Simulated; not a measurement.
## Geometry relaxation of RbAu5 (part 1 of 2)

System: RbAu5 (6 atoms in the cell).
Method: DFT r2SCAN, scalar-relativistic, plane waves, PAW, no spin polarisation.

The structure derives from an entry of the Crystallography Open Database. It belongs to a series of runs on one base structure; here: volume × 0.88, shape and atoms relaxed. Figures and captions count atoms from 1; the log counts them from 0 in places.

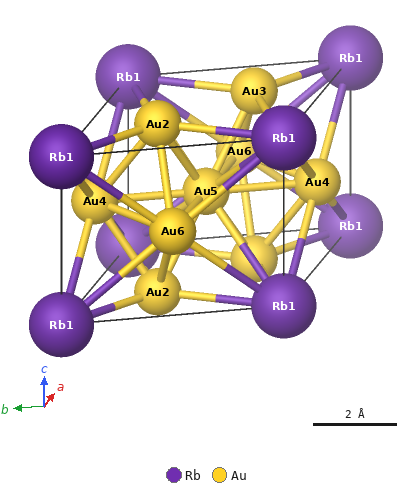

Figure 1. The structure as given in the input (ball-and-stick view of the cell of the calculation, seen at an oblique angle; atoms are numbered from 1 in the order of the input). An atom can appear more than once, as a periodic image.

### Summary

- outcome: converged
- space group (tolerance 0.01 Å): P6/mmm (191)
- electrons treated: 104
- free energy: −69096.2024 eV
- Fermi energy: 17.407 eV
- gap on the k-point mesh: none (metallic)
- pressure: 14.90 GPa
- final volume: 116.45 Å³
- largest force (length of the vector) at the end: under 0.001 eV/Å
- final cell: a = 5.521 Å, b = 5.521 Å, c = 4.411 Å, α = 90.00°, β = 90.00°, γ = 120.00°
- hardware: 1 thread of AMD EPYC (Zen 3), 192 GiB of memory available, shared host
- wall time: 97 s
- peak memory: 0.89 GiB

### Notes

Spin–orbit coupling is left out, which matters for Au. The cell is under a pressure of 14.9 GPa at this level, so it is not at its equilibrium volume.

### The input
```yaml
crystal:
  lattice:
    - [5.5401757559, 0.0, 0.0]
    - [-2.770087878, 4.797932946, 0.0]
    - [0.0, 0.0, 4.3808876979]
  atoms:
    - { symbol: Rb, position: [0.0, 0.0, 0.0] }
    - { symbol: Au, position: [0.3333333333, 0.6666666667, 0.0] }
    - { symbol: Au, position: [0.6666666667, 0.3333333333, 0.0] }
    - { symbol: Au, position: [0.5, 0.0, 0.5] }
    - { symbol: Au, position: [0.5, 0.5, 0.5] }
    - { symbol: Au, position: [0.0, 0.5, 0.5] }
basis:
  ecutwfc: 500
kpoints:
  mp_grid: { grid: [6, 6, 8] }
hamiltonian:
  xc: r2scan
scf:
  occupations: { method: gaussian, width: 0.1 }
output:
  forces: true
  stress: true
  eigenvalues: true
  write_density: true
  write_potential: true
  elf: true
  volumetric_format: npy
relax:
  adjacent_minimum: "off"
  f_tol: 0.01
  max_steps: 30
  cell: { stress_tol: 0.1, fix: [volume] }
```

Command:
```bash
dft run input.yaml --threads 1 --pin off --max-ram 2560MiB --backend cpu --events-out ev --progress --plain --runs-dir out
```

### The program's output
```
Engine: dft, x86_64-unknown-linux-gnu
Pseudopotentials: kind: paw
Pseudopotential: Rb, paw, valence charge 9, recommended cutoff 500 eV (meta_gga), Rb.paw
Pseudopotential: Au, paw, valence charge 19, recommended cutoff 500 eV (meta_gga), Au.paw
Functional definition: r2SCAN
  parameter k0 = 0.174
  parameter k1 = 0.065
  parameter a1 = 4.9479
  exchange = r2scan_x(k0 = k0, k1 = k1, a1 = a1)
  correlation = r2scan_c
Crystal: 6 atoms, lattice volume = 116.450 Å³
Basis set: ecut = 500 eV, 2925 PW (Γ), exchange–correlation on 180×180×128 points (64 copies of the dense FFT grid, shifted against one another)
Bands: 63, of which v1, the nominal top of the filled ones, is band 52 counted from 1 (51 counted from 0)
Symmetry: 24 space group operations
Space group: P6/mmm (ITA 191), of the structure as read, at distance tolerance 4.9e-5 Å
k-points: 35 of 288
Non-local potential: Rb, projectors of the file, l = 0: 3, l = 1: 2, l = 2: 2
Non-local potential: Au, projectors of the file, l = 0: 3, l = 1: 2, l = 2: 2, l = 3: 1
PAW form: soft (Blöchl's): semilocal exchange-correlation on the pseudo side does not see the compensation charge
PAW frozen core: Rb, regenerated for the run's functional (the file was generated under x = pbe(κ = 0.804, μ = 0.2195149727645171), c = pbe(β = 0.06672455060314922))
PAW frozen core: Au, regenerated for the run's functional (the file was generated under x = pbe(κ = 0.804, μ = 0.2195149727645171), c = pbe(β = 0.06672455060314922))
PAW one-centre angular grid: Rb, 302 points (default); XC on 160 Gauss nodes
PAW one-centre angular grid: Au, 590 points (default); XC on 160 Gauss nodes
Initial density: superposition of atomic densities (neutral atoms: chi_scale 0, normalization atom), corrected by the library's trained network
Initial wavefunctions: pseudopotential atomic-orbital guess
Functional: x = r2scan, c = r2scan; τ floored in thin density (d = 2e-4 eV/Å³)
SCF iter   1: F=—  HF=-69096.211560 eV  |F-HF|=—  |Δ(HF+E_count)|=         —  Δρ=1.25e-2  dr2=2.08e-1  dr2_τ=5.21e-2  ethr=1.77e-3  ⟨swp⟩=6.6  Hψ=8649  notcnv=0  defer=29
preconditioner: auto → LDOS  [metal: Δε(μ)=0.019 eV  Ē_g=11.796 eV  σ=0.100 eV  W_gap=0.11  n_scr=32 (ndim 8)  ℏωp=27.5 eV  f_vac=0.026  D(μ)=1.89/eV (n_scr^D=8)  β→1.0]
SCF iter   2: F=—  HF=-69096.249782 eV  |F-HF|=—  |Δ(HF+E_count)|=   3.82e-2  Δρ=1.31e-2  dr2=1.78e-1  dr2_τ=2.63e-2  ethr=2.00e-4  ⟨swp⟩=2.1  Hψ=4341  notcnv=0  defer=177
SCF iter   3: F=—  HF=-69096.198447 eV  |F-HF|=—  |Δ(HF+E_count)|=   5.13e-2  Δρ=1.03e-3  dr2=1.11e-3  dr2_τ=1.32e-4  ethr=1.71e-4  ⟨swp⟩=2.0  Hψ=3216  notcnv=0  defer=177
SCF iter   4: F=—  HF=-69096.199008 eV  |F-HF|=—  |Δ(HF+E_count)|=   5.61e-4  Δρ=1.97e-4  dr2=2.61e-5  dr2_τ=5.94e-6  ethr=1.07e-6  ⟨swp⟩=2.0  Hψ=3859  notcnv=0  defer=177
SCF iter   5: F=—  HF=-69096.199024 eV  |F-HF|=—  |Δ(HF+E_count)|=   1.55e-5  Δρ=5.05e-5  dr2=2.90e-6  dr2_τ=7.60e-7  ethr=2.51e-8  ⟨swp⟩=2.1  Hψ=3160  notcnv=0  defer=177
SCF iter   6: F=—  HF=-69096.199024 eV  |F-HF|=—  |Δ(HF+E_count)|=   3.12e-7  Δρ=1.91e-5  dr2=3.80e-7  dr2_τ=9.73e-8  ethr=2.79e-9  ⟨swp⟩=2.1  Hψ=3319  notcnv=0  defer=177
SCF iter   7: F=-69096.199024 eV  HF=-69096.199024 eV  |F-HF|=1.40e-8  |Δ(HF+E_count)|=   1.16e-8  Δρ=3.84e-6  dr2=1.16e-8  dr2_τ=1.49e-9  ethr=9.62e-11  ⟨swp⟩=15.3  Hψ=16812  notcnv=0
SCF 1 converged in 7 iterations: F = -69096.199024 eV  dr2 = 1.16e-8
  greatest PAW one-centre occupation: 1.003 electrons in one spin orbital (limit 2), on the Au atom at site 4 (counted from 0), in its partial waves of l = 0
relax step   1: F+E_penalty+E_count = -69096.19902387 eV  Δ(F+E_penalty+E_count) = +0.000e0 eV  max|allowed force component| = 5.551e-17 eV/Å  Δτ_max = 0.0000 Å  P = +15.190 GPa  Ω = 116.450 Å³  fix = [volume]  reactions: volume +15.190 GPa  (7 SCF iters, dr2 threshold 1.00e-7 eV, accepted)
Basis set: ecut = 500 eV, 2915 PW (Γ), exchange–correlation on 180×180×128 points (64 copies of the dense FFT grid, shifted against one another)
Initial density: handed on by an earlier stage of this run
Initial wavefunctions: those handed on with the density
iter 1 solved again at ethr=2.63e-7 eV; its pass at ethr=3.10e-3 eV (dr2=2.74e-4 eV) is discarded
SCF iter   1: F=—  HF=-69096.183628 eV  |F-HF|=—  |Δ(HF+E_count)|=         —  Δρ=6.33e-4  dr2=2.56e-4  dr2_τ=1.97e-2  ethr=2.63e-7  ⟨swp⟩=3.1  Hψ=11542  notcnv=0
preconditioner: auto → LDOS  [metal: Δε(μ)=0.040 eV  Ē_g=10.984 eV  σ=0.100 eV  W_gap=0.22  n_scr=32 (ndim 8)  ℏωp=27.1 eV  f_vac=0.027  D(μ)=2.06/eV (n_scr^D=8)  β→1.0]
SCF iter   2: F=—  HF=-69096.202156 eV  |F-HF|=—  |Δ(HF+E_count)|=   1.85e-2  Δρ=4.66e-4  dr2=1.77e-4  dr2_τ=1.29e-5  ethr=2.47e-7  ⟨swp⟩=2.9  Hψ=4499  notcnv=0
SCF iter   3: F=—  HF=-69096.202148 eV  |F-HF|=—  |Δ(HF+E_count)|=   8.09e-6  Δρ=1.89e-4  dr2=3.28e-5  dr2_τ=1.04e-6  ethr=1.70e-7  ⟨swp⟩=2.2  Hψ=2878  notcnv=0
SCF iter   4: F=—  HF=-69096.202155 eV  |F-HF|=—  |Δ(HF+E_count)|=   6.99e-6  Δρ=9.98e-5  dr2=1.07e-5  dr2_τ=2.45e-6  ethr=3.15e-8  ⟨swp⟩=2.0  Hψ=3471  notcnv=0
SCF iter   5: F=-69096.202152 eV  HF=-69096.202152 eV  |F-HF|=4.16e-8  |Δ(HF+E_count)|=   2.36e-6  Δρ=1.11e-5  dr2=9.54e-8  dr2_τ=1.28e-8  ethr=5.77e-10  ⟨swp⟩=9.3  Hψ=17183  notcnv=0
SCF 2 converged in 5 iterations: F = -69096.202152 eV  dr2 = 9.54e-8
  greatest PAW one-centre occupation: 1.003 electrons in one spin orbital (limit 2), on the Au atom at site 5 (counted from 0), in its partial waves of l = 0
relax step   2: F+E_penalty+E_count = -69096.20215249 eV  Δ(F+E_penalty+E_count) = -3.129e-3 eV  max|allowed force component| = 2.891e-17 eV/Å  Δτ_max = 0.0000 Å  P = +14.846 GPa  Ω = 116.450 Å³  energy of the carried Pulay correction = -8.253e-6 eV  fix = [volume]  reactions: volume +14.846 GPa  (5 SCF iters, dr2 threshold 6.00e-7 eV, accepted)
Basis set: ecut = 500 eV, 2903 PW (Γ), exchange–correlation on 180×180×128 points (64 copies of the dense FFT grid, shifted against one another)
iter 1 solved again at ethr=3.03e-8 eV; its pass at ethr=3.10e-3 eV (dr2=3.15e-5 eV) is discarded
SCF iter   1: F=—  HF=-69096.201735 eV  |F-HF|=—  |Δ(HF+E_count)|=         —  Δρ=1.12e-4  dr2=7.52e-6  dr2_τ=6.15e-4  ethr=3.03e-8  ⟨swp⟩=3.0  Hψ=9562  notcnv=0
preconditioner: auto → LDOS  [metal: Δε(μ)=0.041 eV  Ē_g=10.986 eV  σ=0.100 eV  W_gap=0.23  n_scr=32 (ndim 8)  ℏωp=27.1 eV  f_vac=0.026  D(μ)=2.06/eV (n_scr^D=8)  β→1.0]
SCF iter   2: F=—  HF=-69096.202317 eV  |F-HF|=—  |Δ(HF+E_count)|=   5.82e-4  Δρ=7.95e-5  dr2=4.99e-6  dr2_τ=3.77e-7  ethr=7.23e-9  ⟨swp⟩=2.9  Hψ=4449  notcnv=0
SCF iter   3: F=—  HF=-69096.202317 eV  |F-HF|=—  |Δ(HF+E_count)|=   1.07e-7  Δρ=3.05e-5  dr2=8.28e-7  dr2_τ=3.20e-8  ethr=4.80e-9  ⟨swp⟩=2.6  Hψ=3516  notcnv=0
SCF iter   4: F=—  HF=-69096.202317 eV  |F-HF|=—  |Δ(HF+E_count)|=   1.86e-7  Δρ=1.61e-5  dr2=2.74e-7  dr2_τ=6.24e-8  ethr=7.96e-10  ⟨swp⟩=2.0  Hψ=3738  notcnv=0
SCF iter   5: F=-69096.202317 eV  HF=-69096.202317 eV  |F-HF|=1.34e-9  |Δ(HF+E_count)|=   5.52e-8  Δρ=1.39e-6  dr2=2.02e-9  dr2_τ=1.56e-10  ethr=9.04e-11  ⟨swp⟩=9.7  Hψ=14537  notcnv=0
SCF 3 converged in 5 iterations: F = -69096.202317 eV  dr2 = 2.02e-9
relax step   3: F+E_penalty+E_count = -69096.20231739 eV  Δ(F+E_penalty+E_count) = -1.649e-4 eV  max|allowed force component| = 1.966e-17 eV/Å  Δτ_max = 0.0000 Å  P = +14.904 GPa  Ω = 116.450 Å³  energy of the carried Pulay correction = -6.787e-6 eV  fix = [volume]  reactions: volume +14.904 GPa  (5 SCF iters, dr2 threshold 9.40e-8 eV, accepted)
Basis set: ecut = 500 eV, 2903 PW (Γ), exchange–correlation on 180×180×144 points (64 copies of the dense FFT grid, shifted against one another)
Initial wavefunctions: pseudopotential atomic-orbital guess (no wavefunctions were taken with the density)
iter 1 solved again at ethr=1.11e-7 eV; its pass at ethr=3.10e-3 eV (dr2=1.15e-4 eV) is discarded
SCF iter   1: F=—  HF=-69096.200453 eV  |F-HF|=—  |Δ(HF+E_count)|=         —  Δρ=4.63e-4  dr2=4.52e-6  dr2_τ=3.75e-7  ethr=1.11e-7  ⟨swp⟩=3.6  Hψ=14553  notcnv=0
preconditioner: auto → LDOS  [metal: Δε(μ)=0.042 eV  Ē_g=10.987 eV  σ=0.100 eV  W_gap=0.23  n_scr=32 (ndim 8)  ℏωp=27.1 eV  f_vac=0.028  D(μ)=2.06/eV (n_scr^D=8)  β→1.0]
SCF iter   2: F=—  HF=-69096.202353 eV  |F-HF|=—  |Δ(HF+E_count)|=   1.90e-3  Δρ=1.45e-5  dr2=2.04e-7  dr2_τ=1.62e-8  ethr=4.34e-9  ⟨swp⟩=2.4  Hψ=3612  notcnv=0
SCF iter   3: F=—  HF=-69096.202353 eV  |F-HF|=—  |Δ(HF+E_count)|=   1.19e-7  Δρ=8.45e-6  dr2=6.89e-8  dr2_τ=1.01e-8  ethr=1.96e-10  ⟨swp⟩=2.0  Hψ=3853  notcnv=0
SCF iter   4: F=—  HF=-69096.202353 eV  |F-HF|=—  |Δ(HF+E_count)|=   6.52e-9  Δρ=2.01e-6  dr2=3.90e-9  dr2_τ=1.21e-9  ethr=6.63e-11  ⟨swp⟩=2.0  Hψ=3546  notcnv=0
SCF iter   5: F=—  HF=-69096.202353 eV  |F-HF|=—  |Δ(HF+E_count)|=  9.02e-10  Δρ=5.97e-7  dr2=3.95e-10  dr2_τ=1.65e-11  ethr=3.75e-12  ⟨swp⟩=2.0  Hψ=3205  notcnv=0
SCF iter   6: F=-69096.202353 eV  HF=-69096.202353 eV  |F-HF|=0.00e0  |Δ(HF+E_count)|=  1.16e-10  Δρ=1.39e-7  dr2=2.09e-11  dr2_τ=1.67e-12  ethr=1.00e-12  ⟨swp⟩=7.0  Hψ=11247  notcnv=0
SCF 4 converged in 6 iterations: F = -69096.202353 eV  dr2 = 2.09e-11
relax step   4: F+E_penalty+E_count = -69096.20235316 eV  Δ(F+E_penalty+E_count) = -3.577e-5 eV  max|allowed force component| = 5.551e-17 eV/Å  Δτ_max = 0.0000 Å  P = +14.904 GPa  Ω = 116.450 Å³  fix = [volume]  reactions: volume +14.904 GPa  stress off target by 4.52e-3 GPa on what of the cell is left free  SCF on the basis re-selected at this cell (its energy is not comparable with the rows above)  (6 SCF iters)
```

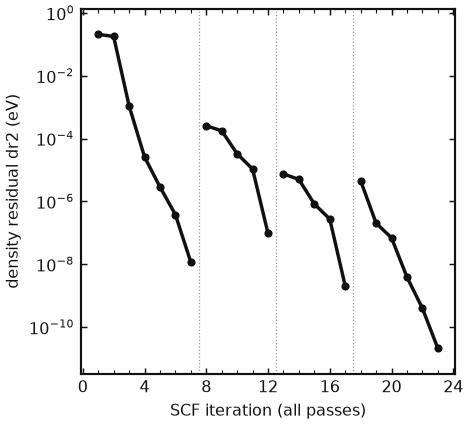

Figure 2. Convergence of the self-consistent field: density residual dr2 against the SCF iteration. The dotted lines part the SCF passes of the relaxation: geometry steps, rejected trials and re-solves on a re-selected basis. The passes take 7, 5, 5 and 6 iterations.

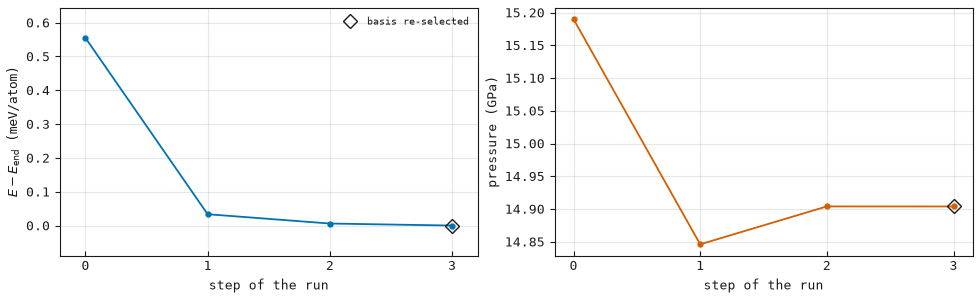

Figure 3. Progress of the relaxation, step by step (the first geometry is step 0 here and step 1 in the log).
